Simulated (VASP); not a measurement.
# Lattice of CaCo2As2 across functionals and dispersion corrections

Aim: relax CaCo2As2 at several levels and hold each cell against experiment. The levels: LDA, PBEsol, r2SCAN, r2SCAN + rVV10, BLYP + D3(BJ), optB88-vdW and AM05. The start is a computed cell from the Materials Project.

Calculated with VASP 6.6.1; LDA, spin-polarised from a ferromagnetic start; plane waves and PAW (Ca_sv, Co, As), in the first sound run; inputs show where later runs differ.

The experiments to compare with:

For CaCo2As2, ThCr2Si2-type collapsed tetragonal (bulk crystal), “Crystallographic, Electronic, Thermal and Magnetic Properties of Single-Crystal SrCo2As2” (2013, arxiv:1306.5222) quotes earlier work: lattice constant c 10.2732 ± 0.0006 Å [literature value quoted in a comparison table; measurement temperature not stated].

## 1. The starting structure

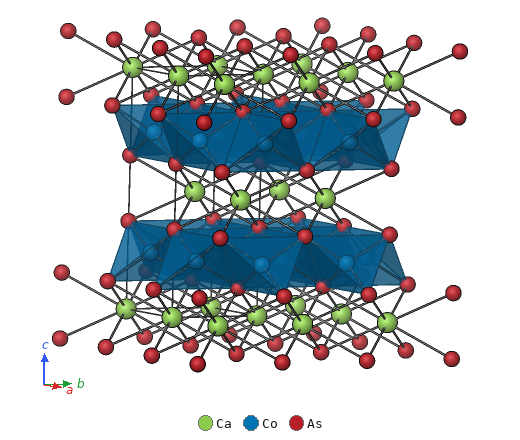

Start, viewed slightly off an axis; calcium green, cobalt blue, arsenic red. 2×2×1 cells are drawn. This picture shows the conventional cell, with its axes. Some periodic images of atoms are drawn too.

## 2. Magnetic order: ferromagnetic

The properties of a magnet depend on its order, so a few collinear patterns are compared first on the cell as listed, beginning with all moments parallel. LDA, the lowest rung, knows the local density alone.

The input, INCAR:

```
SYSTEM = CaCo2As2
PREC = Accurate
ENCUT = 400
EDIFF = 1E-06
NELM = 100
ISMEAR = -1
SIGMA = 0.05
LREAL = .FALSE.
ALGO = Normal
GGA = CA
NBANDS = 30
ISPIN = 2
MAGMOM = 0 2 2 0 0
LASPH = .TRUE.
LMAXMIX = 4
LORBIT = 11
LWAVE = .FALSE.
LCHARG = .FALSE.
KPAR = 8
ISIF = 2
```

The input, POSCAR:

```
CaCo2As2
1.0
   -2.0043614094      2.0043614094      5.0470084001
    2.0043614094     -2.0043614094      5.0470084001
    2.0043614094      2.0043614094     -5.0470084001
Ca Co As
1 2 2
Direct
    0.0000000000      0.0000000000      0.0000000000
    0.7500000000      0.2500000000      0.5000000000
    0.2500000000      0.7500000000      0.5000000000
    0.3634838400      0.3634838400      0.0000000000
    0.6365161600      0.6365161600      0.0000000000
```

The input, KPOINTS:

```
Automatic mesh
0
Gamma
8 8 8
0 0 0
```

The projector-augmented-wave data sets are Ca_sv, Co and As (PBE family, release 64).

Run with:

```sh
> mpirun -np 8 vasp_std
```

Log:

```text
[banner, memory and clock lines left out]
running    8 mpi-ranks, on    1 nodes
 distrk:  each k-point on    1 cores,    8 groups
 distr:  one band on    1 cores,    1 groups

 POSCAR found type information on POSCAR CaCoAs
 POSCAR found :  3 types and       5 ions
|                                                                             |
|           W    W    AA    RRRRR   N    N  II  N    N   GGGG   !!!           |
|           W    W   A  A   R    R  NN   N  II  NN   N  G    G  !!!           |
|           W    W  A    A  R    R  N N  N  II  N N  N  G       !!!           |
|           W WW W  AAAAAA  RRRRR   N  N N  II  N  N N  G  GGG   !            |
|           WW  WW  A    A  R   R   N   NN  II  N   NN  G    G                |
|           W    W  A    A  R    R  N    N  II  N    N   GGGG   !!!           |
|                                                                             |
|     For optimal performance we recommend to set                             |
|       NCORE = 2 up to number-of-cores-per-socket                            |
|     NCORE specifies how many cores store one orbital (NPAR=cpu/NCORE).      |
|     This setting can greatly improve the performance of VASP for DFT.       |
|     The default, NCORE=1 might be grossly inefficient on modern             |
|     multi-core architectures or massively parallel machines. Do your        |
|     Unfortunately you need to use the default for GW and RPA                |
|     calculations (for HF NCORE is supported but not extensively tested      |
|     yet).                                                                   |
|                                                                             |

|                                                                             |
|               ----> ADVICE to this user running VASP <----                  |
|                                                                             |
|     You enforced a specific xc type in the INCAR file but a different       |
|     [... a line on the potential file left out ...]
|     I HOPE YOU KNOW WHAT YOU ARE DOING!                                     |
|                                                                             |

 LDA part: xc-table for (Slater(with rela. corr.)+CA(PZ))
 , standard interpolation
 POSCAR, INCAR and KPOINTS ok, starting setup
 FFT: planning ... GRIDC
 FFT: planning ... GRID_SOFT
 FFT: planning ... GRID
 WAVECAR not read
 entering main loop
       N       E                     dE             d eps       ncg     rms          rms(c)
DAV:   1     0.248121664032E+03    0.24812E+03   -0.14272E+04  7080   0.110E+03
DAV:   2    -0.190317400575E+02   -0.26715E+03   -0.25530E+03  7314   0.294E+02
DAV:   3    -0.346425082068E+02   -0.15611E+02   -0.15056E+02  8600   0.808E+01
DAV:   4    -0.353546259983E+02   -0.71212E+00   -0.70509E+00 11926   0.149E+01
DAV:   5    -0.353662088706E+02   -0.11583E-01   -0.11576E-01  8790   0.157E+00    0.185E+01
DAV:   6    -0.446149227061E+02   -0.92487E+01   -0.65211E+01  8910   0.100E+02    0.306E+01
DAV:   7    -0.328018152914E+02    0.11813E+02   -0.28214E+01  8658   0.764E+01    0.395E+00
DAV:   8    -0.329211304523E+02   -0.11932E+00   -0.32001E+00  9868   0.105E+01    0.268E+00
DAV:   9    -0.328658346786E+02    0.55296E-01   -0.25694E-01 10964   0.501E+00    0.738E-01
DAV:  10    -0.328644571042E+02    0.13776E-02   -0.13225E-02  8454   0.713E-01    0.274E-01
DAV:  11    -0.328639919105E+02    0.46519E-03   -0.15010E-03 10724   0.331E-01    0.196E-01
DAV:  12    -0.328638177022E+02    0.17421E-03   -0.31756E-04 10082   0.155E-01    0.651E-02
DAV:  13    -0.328638227342E+02   -0.50320E-05   -0.41458E-05  9854   0.563E-02    0.284E-02
DAV:  14    -0.328638230365E+02   -0.30230E-06   -0.74850E-06 10490   0.199E-02
   1 F= -.32863823E+02 E0= -.32850521E+02  d E =-.266036E-01  mag=     1.2150
```

The job ended after 73 s (8 MPI ranks of Intel Xeon Platinum 8375C at 2.90GHz (Ice Lake), shared host; peak memory 2.6 GiB).

Lines that name or quote the potential files are left out of all logs, and their timing lines are given in words.

From OUTCAR (step 2):

```text
ion  position               nearest neighbor table
   1  0.000  0.000  0.000-
   2  0.750  0.250  0.500-   4 2.31   5 2.31   4 2.31   5 2.31   3 2.83   3 2.83   3 2.83   3 2.83

  LATTYP: Found a body centered tetragonal cell.
 ALAT       =     4.0087228188
 C/A-ratio  =     2.5180131569

 Subroutine GETGRP returns: Found 16 space group operations
 (whereof 16 operations were pure point group operations)

The static configuration has the point symmetry D_4h.

 Found     59 irreducible k-points:

   k-points           NKPTS =     59   k-points in BZ     NKDIM =     59   number of bands    NBANDS=     30

   dimension x,y,z NGX =    40 NGY =   40 NGZ =   40
   dimension x,y,z NGXF=    80 NGYF=   80 NGZF=   80

   ENCUT  =  400.0 eV  29.40 Ry    5.42 a.u.   9.44  9.44  9.44*2*pi/ulx,y,z

   NELECT =      38.0000    total number of electrons

 k-points in reciprocal lattice and weights: Automatic mesh
   0.00000000  0.00000000  0.00000000       0.002
   0.12500000  0.00000000 -0.00000000       0.016
   0.25000000  0.00000000 -0.00000000       0.016
   0.37500000  0.00000000 -0.00000000       0.016
   0.50000000  0.00000000 -0.00000000       0.008
   0.12500000  0.12500000 -0.00000000       0.016
   0.25000000  0.12500000 -0.00000000       0.031
   0.37500000  0.12500000 -0.00000000       0.031
   0.50000000  0.12500000 -0.00000000       0.031
[...]
-0.37500000 -0.37500000  0.37500000       0.004
   0.50000000  0.50000000  0.50000000       0.002

 average (electrostatic) potential at core
       1 -42.2359       2 -80.8269       3 -80.8269       4 -47.5418       5 -47.5418

 E-fermi :   6.9660

 spin component 1
 k-point     1 :       0.0000    0.0000    0.0000
  band No.  band energies     occupation
    ...
     15       5.5804      1.00000
     16       5.7473      1.00000
     17       5.9236      1.00000
     18       5.9236      1.00000
     19       6.1493      1.00000
     20       7.5749      0.00001
     21       8.3448      0.00000
     22       8.3448      0.00000
     23       9.5813      0.00000
     24      10.5143      0.00000
    ...

 k-point     2 :       0.1250    0.0000   -0.0000
  band No.  band energies     occupation
    ...
     15       5.5847      1.00000
     16       5.6680      1.00000
     17       5.7297      1.00000
     18       5.8250      1.00000
     19       6.4042      0.99999
     20       7.1664      0.01786
     21       8.1647      0.00000
     22       8.6124      0.00000
     23      10.0949      0.00000
     24      10.4743      0.00000
    ...

 k-point     3 :       0.2500    0.0000   -0.0000
  band No.  band energies     occupation
    ...
     16       5.4536      1.00000
     17       5.5287      1.00000
     18       5.7787      1.00000
     19       6.7996      0.96538
     20       6.8731      0.86503
     21       7.9235      0.00000
     22       9.1352      0.00000
     23       9.8684      0.00000
     24      10.7646      0.00000
     25      11.3732      0.00000
    ...

 k-point     4 :       0.3750    0.0000   -0.0000
  band No.  band energies     occupation
    ...
     14       5.1160      1.00000
     15       5.1327      1.00000
     16       5.1675      1.00000
     17       5.4428      1.00000
     18       5.8049      1.00000
     19       7.0244      0.23735
     20       7.1082      0.05504
     21       8.0685      0.00000
     22       9.0402      0.00000
     23       9.8803      0.00000
    ...

 k-point     5 :       0.5000    0.0000   -0.0000
  band No.  band energies     occupation
    ...
     14       4.8205      1.00000
     15       5.0048      1.00000
     16       5.0270      1.00000
     17       5.4128      1.00000
     18       5.8051      1.00000
     19       7.0370      0.19461
     20       7.7630      0.00000
     21       8.0596      0.00000
     22       8.3609      0.00000
     23       9.7515      0.00000
    ...

 k-point     6 :       0.1250    0.1250   -0.0000
  band No.  band energies     occupation
    ...
     15       5.5367      1.00000
     16       5.6081      1.00000
     17       5.6362      1.00000
     18       5.8766      1.00000
     19       6.4033      0.99999
     20       7.1535      0.02299
     21       7.7437      0.00000
     22       9.3479      0.00000
     23       9.8957      0.00000
     24      10.5182      0.00000
    ...

  Total       -3.3723928     -3.3723928     -2.1740202      0.0000000      0.0000000      0.0000000
  in kB      -66.6196970    -66.6196970    -42.9465299      0.0000000      0.0000000      0.0000000
  external PRESSURE =     -58.7286413 kB  Pullay stress =       0.0000000 kB

  energy-cutoff  :      400.00
  volume of cell :       81.10
      direct lattice vectors                 reciprocal lattice vectors
    -2.004361409  2.004361409  5.047008400     0.000000000  0.249456010  0.099068589
     2.004361409 -2.004361409  5.047008400     0.249456010  0.000000000  0.099068589
     2.004361409  2.004361409 -5.047008400     0.249456010  0.249456010  0.000000000

 POSITION                                       TOTAL-FORCE (eV/Angst)
 -----------------------------------------------------------------------------------
      0.00000      0.00000      0.00000         0.000000      0.000000     -0.000000
     -0.00000      2.00436      2.52350         0.000000      0.000000     -0.000000
      2.00436     -0.00000      2.52350         0.000000      0.000000     -0.000000
      0.00000      0.00000      3.66901         0.000000      0.000000     -0.040624
      0.00000      0.00000      6.42500        -0.000000     -0.000000      0.040624
 -----------------------------------------------------------------------------------
    total drift:                                0.000000     -0.000000     -0.000000

  FREE ENERGIE OF THE ION-ELECTRON SYSTEM (eV)
  ---------------------------------------------------
  free  energy   TOTEN  =       -32.8638230365 eV

  energy  without entropy=      -32.8372194194  energy(sigma->0) =      -32.85052123

 total charge
# of ion       s       p       d       tot
------------------------------------------
    1        2.031   5.840   0.297   8.168
    2        0.414   0.489   7.517   8.419
    3        0.414   0.489   7.517   8.419
    4        1.216   1.553   0.098   2.867
    5        1.216   1.553   0.098   2.867
--------------------------------------------------
tot          5.291   9.924  15.526  30.740

 magnetization (x)
# of ion       s       p       d       tot
------------------------------------------
    1       -0.001   0.001   0.008   0.008
    2        0.010   0.003   0.572   0.585
    3        0.010   0.003   0.572   0.585
    4        0.002   0.006  -0.002   0.006
    5        0.002   0.006  -0.002   0.006
--------------------------------------------------
tot          0.023   0.020   1.148   1.190

[... 6 further parts left out ...]
```

The PAW data sets were made with PBE, though LDA sets exist; this is a small mismatch. At this level the cell is under a tension of 5.9 GPa, so at these settings it is away from equilibrium.

Numbers from this step:

- SCF cycles: 14
- electrons: 38
- bands: 30
- irreducible k-points: 59
- symmetry operations: 16
- free energy (TOTEN): -32.86 eV
- energy at zero smearing: -32.85 eV
- Fermi energy: 6.966 eV
- pressure: -5.873 GPa
- moment of the cell, from the last line of the log: 1.215 μB
- metallic: yes

Spin moment in the PAW sphere by atom:

```
atom  spin moment in the PAW sphere (μB)
 Ca1                               0.008
 Co2                               0.585
 Co3                               0.585
 As4                               0.006
 As5                               0.006
```

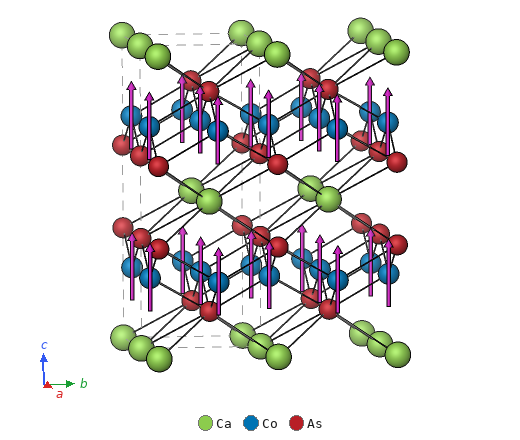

Spin moment in the PAW sphere as arrows, the longest 0.585 μB. Up and down stand for the sign. Arrows give size and sign along the axis of quantisation, drawn up and down the page. 2×2×1 conventional cells are drawn. Some periodic images of atoms are drawn too.

The run ends ferromagnetic with a largest moment of 0.58 μB, and the mesh shows no gap.

(Part 1 of 7 ends here.)

[Lines on the potential files, build, host, timing and source positions are cut from VASP's logs without a mark.]

[Logs are printed without paths, hosts, clocks, repeated set-up lines and the standing remarks that a program may print on its own settings, such as how far it seeks lower states.]

[Hosts, paths, dates, database ids (printed as entryN), source tags and the programs' standing remarks are cut or masked in the printed files.]

[A measured line is paired with the nearest computed mode of its activity, which favours agreement.]

[In band tables of VASP the shares of atoms and orbitals are scaled to a sum of 1 inside the atoms' spheres.]
